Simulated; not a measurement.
**CH₂Mg (triplet): correlated methods under varied settings at distance C1–Mg2 = 6.907 Å**

Aim: run CH₂Mg (triplet) at one geometry under a spread of methods and options, and see what each costs and gives.

Computed with an electronic-structure code, Gaussian basis. Level: the settings change from run to run.

32 further runs of the same task are left out: 16 for a known fault of the program, 13 that didn't finish, 3 set aside as unsound or not needed. Runs told in other sessions of the task aren't counted.

### Step 1. The system

The geometry derives from a PBE0/def2-TZVP stationary point (not a proven minimum). One bond is set to the value named and the two fragments are kept rigid.

4 atoms, charge 0, spin multiplicity 3.

Atoms are counted from 1 here; the program's logs count them from 0.

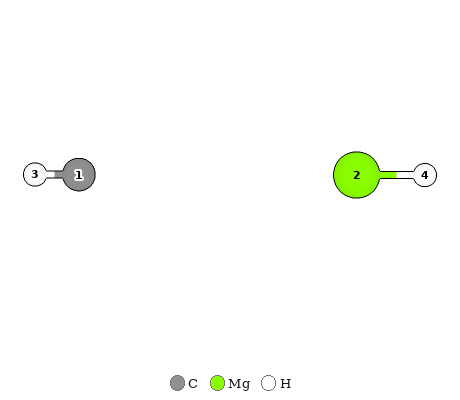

The structure; carbon grey, magnesium green, hydrogen white; atoms are numbered from 1 in the order of the file.

### Step 2. CCSD on ROHF/aug-cc-pVDZ

File in.yaml:

```yaml
crystal:
  periodic: [false, false, false]
  atoms:
    - {symbol: C, position_ang: [0.000000, 0.000000, 3.605415]}
    - {symbol: Mg, position_ang: [0.000000, 0.000000, -3.301586]}
    - {symbol: H, position_ang: [0.000000, 0.000000, 4.694199]}
    - {symbol: H, position_ang: [0.000000, 0.000000, -4.998028]}
basis:
  gaussian: {orbitals: aug-cc-pVDZ}
magnetization: {spin_polarized: false, initial_magnetization: 2}
correlation: {method: ccsd, electrons: outside_noble_gas, diis_vectors: 4}
scf: {lower_state_search: off}
output: {forces: true}
```

The run is started by

```console
$ dft run in.yaml --threads 1 --pin off --events-out ev --progress --plain --max-ram 2393MiB
```

The program printed, shortened:

```text
Functional definition: HF
  name "HF"
  cite "Fock, Z. Phys. 61, 126 (1930) doi:10.1007/BF01340294"
  parent pbe
[...]
671 factors; integrals over basis functions are off by at most 6.0e-4 eV
[...]
mean field -6487.71067916 eV, -238.4189699308 hartree, gradient 1.8e-6 eV, S^2 2.000000; 0 other end points of the search recorded, 0 dependent functions left out
6 core orbitals not correlated: weight in the atoms' cores, before any rotation towards them, 1.000 or more for the frozen orbitals, at most 0.000 for the correlated occupied ones
reference -6487.71067916 eV, -238.4189699308 hartree; 5, 3 occupied and 57, 59 virtual orbitals, 671 factors
second order -3.03658728 eV of doubles, -0.07960163 eV of singles
cycle   1  -3.78588160 eV  change   -6.7e-1 eV  update   6.7e-2
[...]
cycle  14  -4.12494488 eV  change    1.6e-7 eV  update   1.2e-6
[...]
Total energy: -6491.83562404 eV, -238.5705588591 hartree
Atom 0 at     0.000000     0.000000     3.605415 Å, force     0.000000    -0.000000    -1.587871 eV/Å
Atom 1 at     0.000000     0.000000    -3.301586 Å, force     0.000000    -0.000000     0.479993 eV/Å
Atom 2 at     0.000000     0.000000     4.694199 Å, force    -0.000000     0.000000     1.588121 eV/Å
Atom 3 at     0.000000     0.000000    -4.998028 Å, force    -0.000000     0.000000    -0.480244 eV/Å
Dipole moment:    -0.000000     0.000000     0.583363 e Å
Checks for a lower state left out: starts, cluster_reference, orbital_swaps, neighbouring_geometries, increment
```

Run time: 8 s. Hardware: 1 thread of Arm Neoverse V1, shared host; peak memory 0.29 GiB.

From the report: correlation -4.1249 eV; T1 0.024; largest double amplitude 0.05.

### Step 3. CCSD/def2-SVP

File in.yaml:

```yaml
crystal:
  periodic: [false, false, false]
  atoms:
    - {symbol: C, position_ang: [0.000000, 0.000000, 3.605415]}
    - {symbol: Mg, position_ang: [0.000000, 0.000000, -3.301586]}
    - {symbol: H, position_ang: [0.000000, 0.000000, 4.694199]}
    - {symbol: H, position_ang: [0.000000, 0.000000, -4.998028]}
basis:
  gaussian: {orbitals: def2-SVP}
magnetization: {spin_polarized: true, initial_magnetization: 2}
hamiltonian: {xc: {name: r2SCAN}}
correlation: {method: ccsd, electrons: outside_noble_gas}
```

Launched as before.

The program printed, shortened:

```text
Functional definition: r2SCAN
  name "r2SCAN"
  cite "Furness, Kaplan, Ning, Perdew & Sun, J. Phys. Chem. Lett. 11, 8208 (2020) doi:10.1021/acs.jpclett.0c02405"
  cite "Furness, Kaplan, Ning, Perdew & Sun, J. Phys. Chem. Lett. 11, 9248 (2020) doi:10.1021/acs.jpclett.0c03077"
  parent r2scan
[...]
394 factors; integrals over basis functions are off by at most 7.3e-4 eV
[...]
mean field -6501.64323988 eV, -238.9309820936 hartree, gradient 2.7e-6 eV, S^2 3.006365; 2 other end points of the search recorded, 0 dependent functions left out
6 core orbitals not correlated: weight in the atoms' cores, before any rotation towards them, 1.000 or more for the frozen orbitals, at most 0.000 for the correlated occupied ones
reference -6484.98009728 eV, -238.3186228975 hartree; 5, 3 occupied and 31, 33 virtual orbitals, 394 factors
second order -2.38237739 eV of doubles, -0.07119371 eV of singles
cycle   1  -2.90255071 eV  change   -4.5e-1 eV  update   4.9e-2
[...]
cycle  11  -3.07188934 eV  change    2.5e-6 eV  update   4.3e-6
Total energy: -6488.05198662 eV, -238.4315127488 hartree
```

It took 4.1 s on 1 thread of Arm Neoverse V1, shared host.

From the report: ⟨S²⟩ of the determinant 3.006 (pure triplet: 2.00); correlation -3.0719 eV; T1 0.018; largest double amplitude 0.05. The determinant of CCSD (⟨S²⟩ 3.01) is far from a pure spin state, so its energy mixes those of several spin states; that is harmless only where they are near-degenerate. The orbitals are Kohn-Sham ones, so correlation energy and T1 don't compare with those on Hartree-Fock orbitals.

### Step 4. CASSCF(2,9)/6-31G

File in.yaml:

```yaml
crystal:
  periodic: [false, false, false]
  atoms:
    - {symbol: C, position_ang: [0.000000, 0.000000, 3.605415]}
    - {symbol: Mg, position_ang: [0.000000, 0.000000, -3.301586]}
    - {symbol: H, position_ang: [0.000000, 0.000000, 4.694199]}
    - {symbol: H, position_ang: [0.000000, 0.000000, -4.998028]}
basis:
  gaussian: {orbitals: 6-31G}
magnetization: {spin_polarized: false, initial_magnetization: 2}
correlation: {active_space: {window: {electrons: 2, orbitals: 9}, states: [{multiplicity: 3, weights: [1, 0.5, 0.5]}]}}
output: {forces: true}
```

The command is unchanged.

The program printed, shortened:

```text
Functional definition: HF
  name "HF"
  cite "Fock, Z. Phys. 61, 126 (1930) doi:10.1007/BF01340294"
  parent pbe
[...]
525 factors; integrals over basis functions are off by at most 1.2e-7 eV
[...]
mean field -6486.63968681 eV, -238.3796116881 hartree, gradient 5.0e-6 eV, S^2 2.000000; 6 other end points of the search recorded, 0 dependent functions left out
reference -6486.63968681 eV, -238.3796116881 hartree; 11, 9 occupied and 15, 17 virtual orbitals, 525 factors
state -6486.63252513 eV, -238.3793485009 hartree
state -6486.63252122 eV, -238.3793483573 hartree
state -6483.97806343 eV, -238.2817988330 hartree
an earlier search ended where averaged states of different weights were degenerate, so these states were given the mean of their weights and the orbitals were optimised with it
[...]
Total energy: -6485.96890824 eV, -238.3549610301 hartree
Atom 0 at     0.000000     0.000000     3.605415 Å, force     0.000000     0.000000    -0.898975 eV/Å
Atom 1 at     0.000000     0.000000    -3.301586 Å, force     0.000000    -0.000000     0.393329 eV/Å
Atom 2 at     0.000000     0.000000     4.694199 Å, force    -0.000000    -0.000000     0.894833 eV/Å
Atom 3 at     0.000000     0.000000    -4.998028 Å, force    -0.000000     0.000000    -0.389187 eV/Å
Dipole moment:    -0.000000     0.000000     0.823592 e Å
```

It took 4.3 s on 1 thread of Arm Neoverse V1, shared host.

From the report: 81 determinants; active occupations (of the averaged states) 0.75, 0.50, 0.50, 0.13, 0.12, 0.00, 0.00, 0.00, 0.00.

### Step 5. CASCI(2,5)/STO-3G

Changes to in.yaml since step 4:

```diff
@@ -8,5 +8,5 @@
 basis:
-  gaussian: {orbitals: 6-31G}
+  gaussian: {orbitals: STO-3G}
 magnetization: {spin_polarized: false, initial_magnetization: 2}
-correlation: {active_space: {window: {electrons: 2, orbitals: 9}, states: [{multiplicity: 3, weights: [1, 0.5, 0.5]}]}}
-output: {forces: true}
+hamiltonian: {pseudopotentials: {relativity: scalar}}
+correlation: {active_space: {window: {electrons: 2, orbitals: 5}, fixed_orbitals: true}}
```

Same command.

The program printed:

```text
Functional definition: HF
  name "HF"
  cite "Fock, Z. Phys. 61, 126 (1930) doi:10.1007/BF01340294"
  parent pbe
  exchange = exact_x
  correlation = 0
166 factors; integrals over basis functions are off by at most 2.1e-4 eV
mean field evaluation 1: about -6404.4477 eV, gradient 1.6e1 eV
mean field evaluation 2: about -6404.4951 eV, gradient 1.6e1 eV
mean field evaluation 4: about -6404.8361 eV, gradient 1.4e1 eV
mean field evaluation 8: about -6410.2638 eV, gradient 4.0e0 eV
mean field evaluation 16: about -6410.4508 eV, gradient 1.8e-5 eV
mean field evaluation 32: about -6405.9089 eV, gradient 1.0e-3 eV
mean field evaluation 64: about -6406.5463 eV, gradient 2.4e0 eV
mean field -6410.45080007 eV, -235.5797217429 hartree, gradient 7.0e-7 eV, S^2 2.000000; 6 other end points of the search recorded, 0 dependent functions left out
reference -6410.45080007 eV, -235.5797217429 hartree; 11, 9 occupied and 5, 7 virtual orbitals, 166 factors
state -6410.45080007 eV, -235.5797217429 hartree
Total energy: -6410.45080007 eV, -235.5797217429 hartree
Relativity: scalar
```

Run time: 0.15 s. Hardware: 1 thread of Arm Neoverse V1, shared host.

From the report: 4 determinants; active occupations 1.00, 1.00, 0.00, 0.00, 0.00. With so small a space the active step adds no correlation: the energy is the mean field's.

### Step 6. CCSD on UHF/6-31G

File in.yaml:

```yaml
crystal:
  periodic: [false, false, false]
  atoms:
    - {symbol: C, position_ang: [0.000000, 0.000000, 3.605415]}
    - {symbol: Mg, position_ang: [0.000000, 0.000000, -3.301586]}
    - {symbol: H, position_ang: [0.000000, 0.000000, 4.694199]}
    - {symbol: H, position_ang: [0.000000, 0.000000, -4.998028]}
basis:
  gaussian: {orbitals: 6-31G}
magnetization: {spin_polarized: true, initial_magnetization: 2}
correlation: {method: ccsd, electrons: valence, diis_vectors: 4}
accuracy: high
```

Same command.

The program printed, shortened:

```text
Functional definition: HF
  name "HF"
  cite "Fock, Z. Phys. 61, 126 (1930) doi:10.1007/BF01340294"
  parent pbe
[...]
539 factors; integrals over basis functions are off by at most 1.6e-8 eV
[...]
mean field -6487.25330802 eV, -238.4021618515 hartree, gradient 6.9e-9 eV, S^2 3.014036; 12 other end points of the search recorded, 0 dependent functions left out
determinant -6487.25330802 eV, -238.4021618515 hartree, with singles and doubles -6489.11068530 eV, -238.4704192074 hartree
determinant -6486.78781277 eV, -238.3850552167 hartree, with singles and doubles -6489.09202498 eV, -238.4697334533 hartree
determinant -6486.69777201 eV, -238.3817462795 hartree, with singles and doubles -6489.12075304 eV, -238.4707891902 hartree
determinant -6484.94696048 eV, -238.3174051428 hartree, with singles and doubles -6488.67855224 eV, -238.4545386104 hartree
[...]
determinant -6487.25330802 eV, -238.4021618515 hartree, with singles and doubles -6489.11084975 eV, -238.4704252511 hartree
determinant -6486.78781277 eV, -238.3850552167 hartree, with singles and doubles -6489.11732600 eV, -238.4706632488 hartree
determinant -6486.69777201 eV, -238.3817462795 hartree, with singles and doubles -6489.12114060 eV, -238.4708034327 hartree
determinant -6484.94696048 eV, -238.3174051428 hartree, with singles and doubles -6488.67745966 eV, -238.4544984591 hartree
2 core orbitals not correlated: weight in the atoms' cores, before any rotation towards them, 1.000 or more for the frozen orbitals, at most 0.000 for the correlated occupied ones
reference -6487.25330802 eV, -238.4021618515 hartree; 9, 7 occupied and 15, 17 virtual orbitals, 539 factors
second order -1.32629010 eV of doubles, -0.00000000 eV of singles
cycle   1  -1.85754674 eV  change   -5.0e-6 eV  update   3.8e-6
[...]
cycle  27  -1.85755102 eV  change  -6.4e-10 eV  update  7.9e-10
Total energy: -6489.11085904 eV, -238.4704255925 hartree
```

Wall time 4.8 s (1 thread of Arm Neoverse V1, shared host).

From the report: ⟨S²⟩ of the determinant 3.014 (pure triplet: 2.00); correlation -1.8576 eV; T1 0.012; largest double amplitude 0.05. The determinant of CCSD (⟨S²⟩ 3.01) is far from a pure spin state, so its energy mixes those of several spin states; that is harmless only where they are near-degenerate.

(Part 1 of 2 ends here.)
